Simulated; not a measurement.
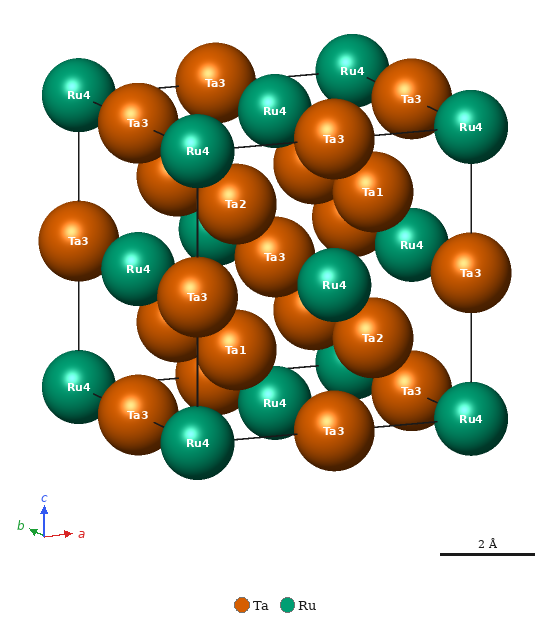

Fig. 1: The structure as given in the input (spheres-only view of the cell 4 times as large as that of the calculation, set on its symmetry axes, seen slightly off an axis; atoms are numbered from 1 in the order of the input).

**Geometry relaxation of Ta$_{3}$Ru (part 1 of 2)**

System: Ta$_{3}$Ru (Fm-3m, 4 atoms in the cell).
Method: DFT LDA, scalar-relativistic, plane waves, PAW, no spin polarisation.

The structure derives from a Materials Project entry. It belongs to a series of runs on one base structure; here: relaxed at 2 GPa. Figures and captions count atoms from 1; the log counts them from 0 in places.

Input file:
```yaml
crystal:
  lattice:
    - [0.0, 3.1735696202, 3.1735696202]
    - [3.1735696202, 0.0, 3.1735696202]
    - [3.1735696202, 3.1735696202, 0.0]
  atoms:
    - { symbol: Ta, position: [0.25, 0.25, 0.25] }
    - { symbol: Ta, position: [0.75, 0.75, 0.75] }
    - { symbol: Ta, position: [0.5, 0.5, 0.5] }
    - { symbol: Ru, position: [0.0, 0.0, 0.0] }
basis:
  ecutwfc: 420
kpoints:
  mp_grid: { grid: [12, 12, 12] }
hamiltonian:
  xc: lda
scf:
  occupations: { method: fermi_dirac, width: 0.15 }
output:
  forces: true
  stress: true
  eigenvalues: true
relax:
  adjacent_minimum: "off"
  f_tol: 0.001
  max_steps: 60
  cell: { stress_tol: 0.02, p_target: 2.0 }
```

Launched with:
```bash
dft run input.yaml --threads 1 --pin off --max-ram 3072MiB --backend cpu --events-out ev --progress --plain --runs-dir out
```

Log:
```
band count auto-derived: 34 (N_el = 55.0; filled up to band 28; 33 by the electrons, moments and atoms)
Engine: dft, aarch64-unknown-linux-gnu
Pseudopotentials: kind: paw
Pseudopotential: Ta, paw, valence charge 13, recommended cutoff 420 eV (normal), Ta.paw
Pseudopotential: Ru, paw, valence charge 16, recommended cutoff 420 eV (normal), Ru.paw
Functional definition: SPW92
  exchange = slater_x
  correlation = pw_c
Crystal: 4 atoms, lattice volume = 63.925 Å³
Basis set: ecut = 420 eV, 1243 PW (Γ)
Bands: 34, of which v1, the nominal top of the filled ones, is band 28 counted from 1 (27 counted from 0)
Symmetry: 48 space group operations
Space group: Fm-3m (ITA 225), of the structure as read, at distance tolerance 4.0e-5 Å
k-points: 72 of 1728
Non-local potential: Ta, projectors of the file, l = 0: 3, l = 1: 2, l = 2: 2, l = 3: 1
Non-local potential: Ru, projectors of the file, l = 0: 3, l = 1: 2, l = 2: 2, l = 3: 1
PAW form: soft (Blöchl's): semilocal exchange-correlation on the pseudo side does not see the compensation charge
PAW frozen core: Ta, regenerated for the run's functional, and the local potential with it (the file was generated under x = pbe(κ = 0.804, μ = 0.2195149727645171), c = pbe(β = 0.06672455060314922))
PAW frozen core: Ru, regenerated for the run's functional, and the local potential with it (the file was generated under x = pbe(κ = 0.804, μ = 0.2195149727645171), c = pbe(β = 0.06672455060314922))
PAW one-centre angular grid: Ta, 590 points (default); XC on 64 Gauss nodes
PAW one-centre angular grid: Ru, 590 points (default); XC on 64 Gauss nodes
Initial density: superposition of atomic densities (neutral atoms: chi_scale 0, normalization atom), corrected by the library's trained network
Initial wavefunctions: pseudopotential atomic-orbital guess
Functional: x = slater, c = lda
SCF iter   1: F=—  HF=-34807.109266 eV  |F-HF|=—  |Δ(HF+E_count)|=         —  Δρ=1.04e-2  dr2=1.12e-1  ethr=1.77e-3  ⟨swp⟩=4.9  Hψ=8778  notcnv=0
preconditioner: auto → Kerker (q_TF=auto, 2.661 Å⁻¹)  [metal: Δε(μ)=0.037 eV  Ē_g=4.952 eV  σ=0.150 eV  W_gap=0.06  n_scr=14 (ndim 8)  ℏωp=22.3 eV  f_vac=0.000  D(μ)=2.21/eV (n_scr^D=14)]
SCF iter   2: F=—  HF=-34807.099122 eV  |F-HF|=—  |Δ(HF+E_count)|=   1.01e-2  Δρ=5.27e-3  dr2=2.80e-2  ethr=2.04e-4  ⟨swp⟩=1.0  Hψ=3024  notcnv=0
SCF iter   3: F=—  HF=-34807.095184 eV  |F-HF|=—  |Δ(HF+E_count)|=   3.94e-3  Δρ=7.35e-4  dr2=3.57e-4  ethr=5.10e-5  ⟨swp⟩=2.0  Hψ=2913  notcnv=0
SCF iter   4: F=—  HF=-34807.095078 eV  |F-HF|=—  |Δ(HF+E_count)|=   1.06e-4  Δρ=9.33e-5  dr2=3.60e-6  ethr=6.50e-7  ⟨swp⟩=2.0  Hψ=3715  notcnv=0
SCF iter   5: F=—  HF=-34807.095077 eV  |F-HF|=—  |Δ(HF+E_count)|=   1.16e-6  Δρ=2.58e-5  dr2=4.88e-7  ethr=6.55e-9  ⟨swp⟩=2.0  Hψ=4568  notcnv=0
SCF iter   6: F=-34807.095077 eV  HF=-34807.095077 eV  |F-HF|=8.98e-9  |Δ(HF+E_count)|=   3.95e-8  Δρ=4.26e-6  dr2=1.16e-8  ethr=1.82e-10  ⟨swp⟩=5.3  Hψ=9050  notcnv=0
SCF 1 converged in 6 iterations: F = -34807.095077 eV  dr2 = 1.16e-8
  greatest PAW one-centre occupation: 1.000 electrons in one spin orbital (limit 2), on the Ta atom at site 2 (counted from 0), in its partial waves of l = 0
relax step   1: F+E_penalty+E_count = -34807.09507669 eV  Δ(F+E_penalty+E_count) = +0.000e0 eV  max|allowed force component| = 2.082e-17 eV/Å  Δτ_max = 0.0000 Å  P = -0.001 GPa  Ω = 63.925 Å³  (6 SCF iters, dr2 threshold 1.00e-7 eV, accepted)
Crystal: 4 atoms, lattice volume = 62.213 Å³
Initial density: handed on by an earlier stage of this run
Initial wavefunctions: those handed on with the density
iter 1 solved again at ethr=2.04e-4 eV; its pass at ethr=3.10e-3 eV (dr2=1.12e-1 eV) is discarded
SCF iter   1: F=—  HF=-34807.068341 eV  |F-HF|=—  |Δ(HF+E_count)|=         —  Δρ=8.67e-3  dr2=1.03e-1  ethr=2.04e-4  ⟨swp⟩=1.0  Hψ=11531  notcnv=0
preconditioner: auto → Kerker (q_TF=auto, 2.673 Å⁻¹)  [metal: Δε(μ)=0.066 eV  Ē_g=5.101 eV  σ=0.150 eV  W_gap=0.11  n_scr=14 (ndim 8)  ℏωp=22.6 eV  f_vac=0.000  D(μ)=2.11/eV (n_scr^D=14)]
SCF iter   2: F=—  HF=-34807.060234 eV  |F-HF|=—  |Δ(HF+E_count)|=   8.11e-3  Δρ=4.06e-3  dr2=2.48e-2  ethr=1.88e-4  ⟨swp⟩=1.0  Hψ=2448  notcnv=0
SCF iter   3: F=—  HF=-34807.057456 eV  |F-HF|=—  |Δ(HF+E_count)|=   2.78e-3  Δρ=5.64e-4  dr2=3.11e-4  ethr=4.50e-5  ⟨swp⟩=1.2  Hψ=2464  notcnv=0
SCF iter   4: F=—  HF=-34807.057392 eV  |F-HF|=—  |Δ(HF+E_count)|=   6.46e-5  Δρ=6.93e-5  dr2=1.26e-6  ethr=5.66e-7  ⟨swp⟩=2.0  Hψ=4086  notcnv=0
SCF iter   5: F=—  HF=-34807.057392 eV  |F-HF|=—  |Δ(HF+E_count)|=   1.68e-7  Δρ=1.94e-5  dr2=4.56e-7  ethr=2.28e-9  ⟨swp⟩=2.0  Hψ=4567  notcnv=0
SCF iter   6: F=-34807.057392 eV  HF=-34807.057392 eV  |F-HF|=4.52e-9  |Δ(HF+E_count)|=   4.74e-8  Δρ=3.24e-6  dr2=6.48e-9  ethr=7.27e-10  ⟨swp⟩=5.1  Hψ=8899  notcnv=0
SCF 2 converged in 6 iterations: F = -34807.057392 eV  dr2 = 6.48e-9
relax step   2: F+E_penalty+E_count = -34807.05739187 eV  Δ(F+E_penalty+E_count) = +3.768e-2 eV  max|allowed force component| = 4.510e-17 eV/Å  Δτ_max = 0.0000 Å  P = +7.307 GPa  Ω = 62.213 Å³  energy of the carried Pulay correction = +4.720e-4 eV  (6 SCF iters, dr2 threshold 4.00e-7 eV, rejected (line search))
Crystal: 4 atoms, lattice volume = 63.447 Å³
iter 1 solved again at ethr=1.00e-4 eV; its pass at ethr=3.10e-3 eV (dr2=5.52e-2 eV) is discarded
SCF iter   1: F=—  HF=-34807.098364 eV  |F-HF|=—  |Δ(HF+E_count)|=         —  Δρ=6.43e-3  dr2=5.84e-2  ethr=1.00e-4  ⟨swp⟩=1.2  Hψ=10888  notcnv=0
preconditioner: auto → Kerker (q_TF=auto, 2.664 Å⁻¹)  [metal: Δε(μ)=0.025 eV  Ē_g=5.023 eV  σ=0.150 eV  W_gap=0.04  n_scr=14 (ndim 8)  ℏωp=22.4 eV  f_vac=0.000  D(μ)=2.27/eV (n_scr^D=14)]
SCF iter   2: F=—  HF=-34807.093866 eV  |F-HF|=—  |Δ(HF+E_count)|=   4.50e-3  Δρ=2.93e-3  dr2=1.33e-2  ethr=1.00e-4  ⟨swp⟩=1.0  Hψ=2448  notcnv=0
SCF iter   3: F=—  HF=-34807.092374 eV  |F-HF|=—  |Δ(HF+E_count)|=   1.49e-3  Δρ=4.34e-4  dr2=2.14e-4  ethr=2.42e-5  ⟨swp⟩=1.1  Hψ=2457  notcnv=0
SCF iter   4: F=—  HF=-34807.092334 eV  |F-HF|=—  |Δ(HF+E_count)|=   3.92e-5  Δρ=6.06e-5  dr2=1.37e-6  ethr=3.90e-7  ⟨swp⟩=2.0  Hψ=3720  notcnv=0
SCF iter   5: F=—  HF=-34807.092332 eV  |F-HF|=—  |Δ(HF+E_count)|=   1.98e-6  Δρ=1.94e-5  dr2=4.74e-7  ethr=2.50e-9  ⟨swp⟩=2.0  Hψ=4505  notcnv=0
SCF iter   6: F=—  HF=-34807.092332 eV  |F-HF|=—  |Δ(HF+E_count)|=   4.77e-8  Δρ=3.95e-6  dr2=2.20e-8  ethr=8.61e-10  ⟨swp⟩=1.1  Hψ=2456  notcnv=0
SCF iter   7: F=—  HF=-34807.092332 eV  |F-HF|=—  |Δ(HF+E_count)|=   3.00e-9  Δρ=1.08e-6  dr2=1.51e-9  ethr=3.99e-11  ⟨swp⟩=1.0  Hψ=2449  notcnv=0
SCF iter   8: F=-34807.092332 eV  HF=-34807.092332 eV  |F-HF|=7.28e-12  |Δ(HF+E_count)|=  1.31e-10  Δρ=6.69e-8  dr2=3.97e-12  ethr=1.00e-12  ⟨swp⟩=5.1  Hψ=12520  notcnv=0
SCF 3 converged in 8 iterations: F = -34807.092332 eV  dr2 = 3.97e-12
relax step   3: F+E_penalty+E_count = -34807.09233227 eV  Δ(F+E_penalty+E_count) = +2.744e-3 eV  max|allowed force component| = 8.789e-17 eV/Å  Δτ_max = 0.0000 Å  P = +1.939 GPa  Ω = 63.447 Å³  energy of the carried Pulay correction = +1.305e-4 eV  (8 SCF iters, accepted)
Crystal: 4 atoms, lattice volume = 63.432 Å³
iter 1 solved again at ethr=1.48e-8 eV; its pass at ethr=3.10e-3 eV (dr2=8.13e-6 eV) is discarded
SCF iter   1: F=—  HF=-34807.092155 eV  |F-HF|=—  |Δ(HF+E_count)|=         —  Δρ=7.63e-5  dr2=8.22e-6  ethr=1.48e-8  ⟨swp⟩=2.0  Hψ=9304  notcnv=0
preconditioner: auto → Kerker (q_TF=auto, 2.664 Å⁻¹)  [metal: Δε(μ)=0.053 eV  Ē_g=5.012 eV  σ=0.150 eV  W_gap=0.09  n_scr=14 (ndim 8)  ℏωp=22.4 eV  f_vac=0.000  D(μ)=2.23/eV (n_scr^D=14)]
SCF iter   2: F=—  HF=-34807.092154 eV  |F-HF|=—  |Δ(HF+E_count)|=   6.14e-7  Δρ=3.50e-5  dr2=1.89e-6  ethr=1.48e-8  ⟨swp⟩=1.0  Hψ=2448  notcnv=0
SCF iter   3: F=—  HF=-34807.092154 eV  |F-HF|=—  |Δ(HF+E_count)|=   2.09e-7  Δρ=5.11e-6  dr2=2.87e-8  ethr=3.43e-9  ⟨swp⟩=1.1  Hψ=2458  notcnv=0
iter 4 did not close the SCF: its close was put off for the readings that it lacked (scf_convergence_deferred on its scf_iter line)
SCF iter   4: F=-34807.092154 eV  HF=-34807.092154 eV  |F-HF|=2.18e-11  |Δ(HF+E_count)|=   5.49e-9  Δρ=6.73e-7  dr2=1.07e-10  ethr=5.22e-11  ⟨swp⟩=2.2  Hψ=4068  notcnv=0
iter 5 did not close the SCF: its close was put off for the readings that it lacked (scf_convergence_deferred on its scf_iter line)
SCF iter   5: F=-34807.092154 eV  HF=-34807.092154 eV  |F-HF|=7.28e-12  |Δ(HF+E_count)|=  1.46e-11  Δρ=1.48e-7  dr2=1.66e-11  ethr=1.00e-12  ⟨swp⟩=1.4  Hψ=2501  notcnv=0
SCF iter   6: F=-34807.092154 eV  HF=-34807.092154 eV  |F-HF|=7.28e-12  |Δ(HF+E_count)|=  7.28e-12  Δρ=2.27e-8  dr2=2.34e-13  ethr=1.00e-12  ⟨swp⟩=2.0  Hψ=5708  notcnv=0
SCF 4 converged in 6 iterations: F = -34807.092154 eV  dr2 = 2.34e-13
relax step   4: F+E_penalty+E_count = -34807.09215410 eV  Δ(F+E_penalty+E_count) = +1.782e-4 eV  max|allowed force component| = 7.864e-17 eV/Å  Δτ_max = 0.0000 Å  P = +2.001 GPa  Ω = 63.432 Å³  energy of the carried Pulay correction = +1.346e-4 eV  (6 SCF iters, dr2 threshold 9.18e-9 eV, accepted)
Initial wavefunctions: pseudopotential atomic-orbital guess (no wavefunctions were taken with the density)
iter 1 solved again at ethr=8.14e-8 eV; its pass at ethr=3.10e-3 eV (dr2=4.47e-5 eV) is discarded
SCF iter   1: F=—  HF=-34807.092040 eV  |F-HF|=—  |Δ(HF+E_count)|=         —  Δρ=8.29e-6  dr2=4.47e-9  ethr=8.14e-8  ⟨swp⟩=3.6  Hψ=15955  notcnv=0
eigensolver tolerance schedule: the retry pair's looser diagonalisation over-reported the residual by 10001.69 of it (diagonalisation noise at 0.36 of the residual, at the tolerance the schedule requests for it); recorded, not acted on — ethr = c·dr2/N_el stays at c = 1.0e-1
SCF iter   2: F=—  HF=-34807.092037 eV  |F-HF|=—  |Δ(HF+E_count)|=   2.52e-6  Δρ=4.57e-6  dr2=1.43e-9  ethr=8.13e-12  ⟨swp⟩=2.9  Hψ=5213  notcnv=0
SCF iter   3: F=—  HF=-34807.092037 eV  |F-HF|=—  |Δ(HF+E_count)|=  2.62e-10  Δρ=4.63e-7  dr2=1.42e-10  ethr=2.60e-12  ⟨swp⟩=2.0  Hψ=4366  notcnv=0
SCF iter   4: F=—  HF=-34807.092037 eV  |F-HF|=—  |Δ(HF+E_count)|=  7.28e-12  Δρ=2.11e-7  dr2=2.55e-11  ethr=1.00e-12  ⟨swp⟩=1.0  Hψ=2448  notcnv=0
iter 5 did not close the SCF: its close was put off for the readings that it lacked (scf_convergence_deferred on its scf_iter line)
SCF iter   5: F=-34807.092037 eV  HF=-34807.092037 eV  |F-HF|=0.00e0  |Δ(HF+E_count)|=  7.28e-12  Δρ=4.52e-8  dr2=1.18e-12  ethr=1.00e-12  ⟨swp⟩=1.0  Hψ=2448  notcnv=0
iter 6 did not close the SCF: its close was put off for the readings that it lacked (scf_convergence_deferred on its scf_iter line)
SCF iter   6: F=-34807.092037 eV  HF=-34807.092037 eV  |F-HF|=7.28e-12  |Δ(HF+E_count)|=  7.28e-12  Δρ=1.06e-8  dr2=5.48e-14  ethr=1.00e-12  ⟨swp⟩=1.0  Hψ=2448  notcnv=0
iter 7 did not close the SCF: its close was put off for the readings that it lacked (scf_convergence_deferred on its scf_iter line)
SCF iter   7: F=-34807.092037 eV  HF=-34807.092037 eV  |F-HF|=7.28e-12  |Δ(HF+E_count)|=    0.00e0  Δρ=4.21e-9  dr2=1.37e-14  ethr=1.00e-12  ⟨swp⟩=1.0  Hψ=2448  notcnv=0
iter 8 did not close the SCF: its close was put off for the readings that it lacked (scf_convergence_deferred on its scf_iter line)
SCF iter   8: F=-34807.092037 eV  HF=-34807.092037 eV  |F-HF|=7.28e-12  |Δ(HF+E_count)|=    0.00e0  Δρ=1.68e-9  dr2=1.81e-15  ethr=1.00e-12  ⟨swp⟩=1.0  Hψ=2448  notcnv=0
SCF iter   9: F=-34807.092037 eV  HF=-34807.092037 eV  |F-HF|=7.28e-12  |Δ(HF+E_count)|=  7.28e-12  Δρ=6.05e-10  dr2=2.56e-16  ethr=1.00e-12  ⟨swp⟩=2.0  Hψ=6647  notcnv=0
SCF 5 converged in 9 iterations: F = -34807.092037 eV  dr2 = 2.56e-16
relax step   5: F+E_penalty+E_count = -34807.09203717 eV  Δ(F+E_penalty+E_count) = +1.169e-4 eV  max|allowed force component| = 6.245e-17 eV/Å  Δτ_max = 0.0000 Å  P = +1.998 GPa  Ω = 63.432 Å³  stress off target by 1.92e-3 GPa  SCF on the basis re-selected at this cell (its energy is not comparable with the rows above)  (9 SCF iters)
```

Time and hardware: the LDA cell relaxation behind this (4 atoms in its input) needed 46 s of wall time on one thread of Arm Neoverse V2, with a peak memory of 0.41 GiB. The host was shared, so the time is rough. The program was a development build.
